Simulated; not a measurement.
# GeHO (quartet): correlated methods under varied settings at angle O2–Ge1–H3 = 125.1°

What do other methods and options give for GeHO (quartet) at this geometry, and how long do they take?

Program: an electronic-structure code, Gaussian basis. Level of theory: the settings change from run to run. These are calculated values, not measurements.

30 further runs of the same task are left out: 15 for a known fault of the program, 12 that didn't finish, 3 set aside as unsound or not needed.

## 1. The system

The geometry derives from a PBE0/def2-TZVP stationary point (not a proven minimum). One angle is set to the value named; bond lengths are kept. No spin-orbit coupling is included. The filled d shell of Ge may be among the frozen orbitals whatever the setting's name suggests; the logs give the count.

3 atoms, charge 0, spin multiplicity 4.

Atoms are counted from 1 here; the program's logs count them from 0.

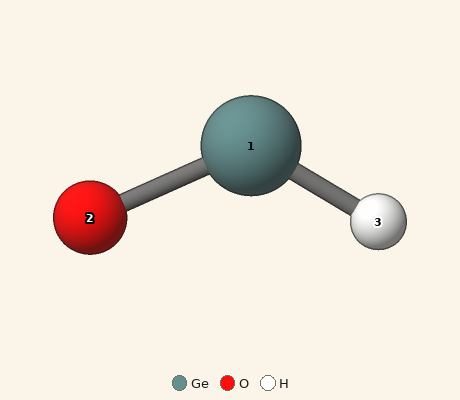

The structure; germanium teal, oxygen red, hydrogen white; atoms are numbered from 1 in the order of the file.

## 2. CCSD(T) on UHF/cc-pVDZ

File in.yaml:

```yaml
crystal:
  periodic: [false, false, false]
  atoms:
    - {symbol: Ge, position_ang: [0.000000, -0.006202, 0.321237]}
    - {symbol: O, position_ang: [0.000000, -0.053405, -1.533248]}
    - {symbol: H, position_ang: [0.000000, 1.294710, 1.186935]}
basis:
  gaussian: {orbitals: cc-pVDZ}
magnetization: {spin_polarized: true, initial_magnetization: 3}
correlation: {method: ccsd_t, electrons: outside_noble_gas}
accuracy: high
```

Command:

```sh
dft run in.yaml --threads 1 --pin off --events-out ev --progress --plain --max-ram 2393MiB
```

The log of the run (excerpt; [...] marks lines left out):

```text
Functional definition: HF
  name "HF"
  cite "Fock, Z. Phys. 61, 126 (1930) doi:10.1007/BF01340294"
  parent pbe
[...]
892 factors; integrals over basis functions are off by at most 4.4e-9 eV
[...]
mean field -58522.71039784 eV, -2150.6699390027 hartree, gradient 2.3e-8 eV, S^2 3.768741; 11 other end points of the search recorded, 0 dependent functions left out
determinant -58522.71039784 eV, -2150.6699390027 hartree, with singles and doubles -58528.86541205 eV, -2150.8961316031 hartree
determinant -58522.61336290 eV, -2150.6663730346 hartree, with singles and doubles -58528.74396263 eV, -2150.8916684190 hartree
determinant -58520.53465535 eV, -2150.5899819412 hartree, with singles and doubles -58526.83042501 eV, -2150.8213472087 hartree
determinant -58519.65814102 eV, -2150.5577706337 hartree, with singles and doubles -58526.06717971 eV, -2150.7932984613 hartree
determinant -58519.45248855 eV, -2150.5502130445 hartree, with singles and doubles -58525.84122738 eV, -2150.7849948661 hartree
determinant -58519.36273034 eV, -2150.5469144912 hartree, with singles and doubles -58525.09303328 eV, -2150.7574992400 hartree
determinant -58522.71039784 eV, -2150.6699390027 hartree, with singles and doubles -58528.86807391 eV, -2150.8962294247 hartree
determinant -58522.61336290 eV, -2150.6663730346 hartree, with singles and doubles -58528.74507612 eV, -2150.8917093390 hartree
15 core orbitals not correlated: weight in the atoms' cores, before any rotation towards them, 0.993 or more for the frozen orbitals, at most 0.007 for the correlated occupied ones
reference -58522.71039784 eV, -2150.6699390027 hartree; 7, 4 occupied and 24, 27 virtual orbitals, 892 factors
second order -5.43449005 eV of doubles, -0.00000000 eV of singles
cycle   1  -6.15767950 eV  change   -3.4e-6 eV  update   4.0e-6
[...]
cycle  16  -6.15767791 eV  change  -1.1e-10 eV  update  8.8e-10
perturbative correction -0.14474857 eV, -0.0053194117 hartree
Total energy: -58529.01282431 eV, -2150.9015489036 hartree
```

Wall time 9.5 s (1 thread of Arm Neoverse V1, shared host).

From the report: ⟨S²⟩ of the determinant 3.769 (pure quartet: 3.75); correlation -6.3024 eV; T1 0.022; largest double amplitude 0.04.

## 3. CCSDT on UHF/STO-3G

in.yaml: that of step 2 with these lines changed.

```diff
@@ -7,5 +7,6 @@
 basis:
-  gaussian: {orbitals: cc-pVDZ}
+  gaussian: {orbitals: STO-3G}
 magnetization: {spin_polarized: true, initial_magnetization: 3}
-correlation: {method: ccsd_t, electrons: outside_noble_gas}
+correlation: {method: ccsdt, electrons: outside_noble_gas}
 accuracy: high
+output: {forces: true}
```

Launched as before.

The log of the run (excerpt; [...] marks lines left out):

```text
Functional definition: HF
  name "HF"
  cite "Fock, Z. Phys. 61, 126 (1930) doi:10.1007/BF01340294"
  parent pbe
[...]
324 factors; integrals over basis functions are off by at most 3.8e-9 eV
[...]
mean field -57852.85020585 eV, -2126.0530309946 hartree, gradient 2.6e-8 eV, S^2 3.766157; 7 other end points of the search recorded, 0 dependent functions left out
determinant -57852.85020585 eV, -2126.0530309946 hartree, with singles and doubles -57854.29356846 eV, -2126.1060735923 hartree
determinant -57852.79984926 eV, -2126.0511804242 hartree, with singles and doubles -57854.21471218 eV, -2126.1031756774 hartree
determinant -57849.82283458 eV, -2125.9417771526 hartree, with singles and doubles -57850.94344754 eV, -2125.9829589191 hartree
determinant -57849.38813287 eV, -2125.9258021594 hartree, with singles and doubles -57850.88969210 eV, -2125.9809834432 hartree
[...]
determinant -57852.79984926 eV, -2126.0511804242 hartree, with singles and doubles -57854.21554067 eV, -2126.1032061238 hartree
15 core orbitals not correlated, not the lowest: weight in the atoms' cores, before any rotation towards them, 0.878 or more for the frozen orbitals, at most 0.125 for the correlated occupied ones
reference -57852.85020585 eV, -2126.0530309946 hartree; 7, 4 occupied and 2, 5 virtual orbitals, 324 factors
second order -0.89465157 eV of doubles, -0.00000000 eV of singles
cycle   1  -1.17107382 eV  change   -2.8e-1 eV  update   6.8e-2
[...]
cycle  36  -1.51292346 eV  change  -2.9e-10 eV  update   1.1e-9
[...]
Total energy: -57854.36312931 eV, -2126.1086299064 hartree
Atom 0 at     0.000000    -0.006202     0.321237 Å, force    -0.000000     0.772341     1.675446 eV/Å
Atom 1 at     0.000000    -0.053405    -1.533248 Å, force     0.000000     0.341872    -0.431002 eV/Å
Atom 2 at     0.000000     1.294710     1.186935 Å, force     0.000000    -1.114213    -1.244444 eV/Å
Dipole moment:     0.000000    -0.008903     0.107665 e Å
```

It took 1.8 s on 1 thread of Arm Neoverse V1, shared host.

From the report: ⟨S²⟩ of the determinant 3.766 (pure quartet: 3.75); correlation -1.5129 eV; T1 0.024; largest double amplitude 0.08.

## 4. HF/6-31G*

File in.yaml:

```yaml
crystal:
  periodic: [false, false, false]
  atoms:
    - {symbol: Ge, position_ang: [0.000000, -0.006202, 0.321237]}
    - {symbol: O, position_ang: [0.000000, -0.053405, -1.533248]}
    - {symbol: H, position_ang: [0.000000, 1.294710, 1.186935]}
basis:
  gaussian: {orbitals: "6-31G*"}
magnetization: {spin_polarized: false, initial_magnetization: 3}
hamiltonian: {xc: hf}
output: {orbitals: {seedname: orbitals}}
```

Launched as before.

The log of the run:

```text
Functional definition: HF
  name "HF"
  cite "Fock, Z. Phys. 61, 126 (1930) doi:10.1007/BF01340294"
  parent pbe
  exchange = exact_x
  correlation = 0
467 factors; integrals over basis functions are off by at most 5.2e-4 eV
mean field evaluation 1: about -58513.6763 eV, gradient 1.5e1 eV
mean field evaluation 2: about -58513.6876 eV, gradient 1.5e1 eV
mean field evaluation 4: about -58515.1517 eV, gradient 2.9e0 eV
mean field evaluation 8: about -58515.2681 eV, gradient 5.5e-1 eV
mean field evaluation 16: about -58515.2877 eV, gradient 5.4e-2 eV
mean field evaluation 32: about -58515.3288 eV, gradient 8.2e-1 eV
mean field evaluation 64: about -58515.3353 eV, gradient 8.9e-2 eV
mean field evaluation 96: about -58510.1436 eV, gradient 1.3e1 eV
mean field evaluation 128: about -58515.2861 eV, gradient 1.8e-1 eV
mean field -58515.37155545 eV, -2150.4002415194 hartree, gradient 1.5e-6 eV, S^2 3.750000; 2 other end points of the search recorded, 0 dependent functions left out
reference -58515.37155545 eV, -2150.4002415194 hartree; 22, 19 occupied and 30, 33 virtual orbitals, 467 factors
Total energy: -58515.37155545 eV, -2150.4002415194 hartree
```

Wall time 1.5 s (1 thread of Arm Neoverse V1, shared host).

## 5. CCSDT on UHF/def2-SVP

File in.yaml:

```yaml
crystal:
  periodic: [false, false, false]
  atoms:
    - {symbol: Ge, position_ang: [0.000000, -0.006202, 0.321237]}
    - {symbol: O, position_ang: [0.000000, -0.053405, -1.533248]}
    - {symbol: H, position_ang: [0.000000, 1.294710, 1.186935]}
basis:
  gaussian: {orbitals: def2-SVP, fitting: {mean_field: def2-universal-jkfit}}
magnetization: {spin_polarized: true, initial_magnetization: 3}
correlation: {method: ccsdt, electrons: outside_noble_gas}
```

Same command.

The log of the run (excerpt; [...] marks lines left out):

```text
Functional definition: HF
  name "HF"
  cite "Fock, Z. Phys. 61, 126 (1930) doi:10.1007/BF01340294"
  parent pbe
[...]
361 factors; integrals over basis functions are off by at most 3.9e-1 eV
[...]
mean field -58514.53632907 eV, -2150.3695475159 hartree, gradient 9.2e-7 eV, S^2 3.767822; 13 other end points of the search recorded, 0 dependent functions left out
determinant -58514.53632907 eV, -2150.3695475159 hartree, with singles and doubles -58520.68903879 eV, -2150.5956554279 hartree
determinant -58514.44162413 eV, -2150.3660671736 hartree, with singles and doubles -58520.57027338 eV, -2150.5912908796 hartree
determinant -58512.39023686 eV, -2150.2906800819 hartree, with singles and doubles -58518.67682652 eV, -2150.5217079910 hartree
determinant -58511.43991584 eV, -2150.2557564288 hartree, with singles and doubles -58517.84705926 eV, -2150.4912146064 hartree
determinant -58511.23417655 eV, -2150.2481956491 hartree, with singles and doubles -58517.62220169 eV, -2150.4829512433 hartree
determinant -58511.08717802 eV, -2150.2427935530 hartree, with singles and doubles -58516.82354543 eV, -2150.4536011671 hartree
determinant -58514.53632907 eV, -2150.3695475159 hartree, with singles and doubles -58520.69162669 eV, -2150.5957505315 hartree
determinant -58514.44162413 eV, -2150.3660671736 hartree, with singles and doubles -58520.57140708 eV, -2150.5913325423 hartree
15 core orbitals not correlated: weight in the atoms' cores, before any rotation towards them, 0.994 or more for the frozen orbitals, at most 0.006 for the correlated occupied ones
reference -58514.53632907 eV, -2150.3695475159 hartree; 7, 4 occupied and 29, 32 virtual orbitals, 361 factors
second order -5.43727224 eV of doubles, -0.00000000 eV of singles
cycle   1  -5.86426976 eV  change   -4.3e-1 eV  update   8.0e-2
[...]
cycle  27  -6.33254843 eV  change   -7.8e-7 eV  update   9.5e-7
Total energy: -58520.86887750 eV, -2150.6022643785 hartree
```

Run time: 16 s. Hardware: 1 thread of Arm Neoverse V1, shared host.

From the report: ⟨S²⟩ of the determinant 3.768 (pure quartet: 3.75); correlation -6.3325 eV; T1 0.023; largest double amplitude 0.05.

## 6. All runs side by side

Where basis and cores are those of an earlier UCCSDT(Q)/cc-pVDZ run (-58529.0599 eV), and the state is the same kind, the miss against it is given.

| level | correlated | functions | energy (eV) | from UCCSDT(Q) (meV) | time |
| --- | --- | --- | --- | --- | --- |
| CCSD(T) on UHF/cc-pVDZ | outside noble gas | 46 | -58529.0128 | 47.1 | 9.5 s |
| CCSDT on UHF/STO-3G | outside noble gas | 24 | -57854.3631 |  | 1.8 s |
| HF/6-31G* |  | 52 | -58515.3716 |  | 1.5 s |
| CCSDT on UHF/def2-SVP | outside noble gas | 51 | -58520.8689 |  | 16 s |

## 7. Results

| quantity | value |
| --- | --- |
| runs | 4 |
| quickest | HF/6-31G*, 1.5 s |
| slowest | CCSDT on UHF/def2-SVP, 16 s |

**Reading.** Total energies in different bases, with other cores or another treatment of relativity can't be set against each other. CCSDT on UHF/def2-SVP took 11 times as long as HF/6-31G*; the jobs differ in more than the method.
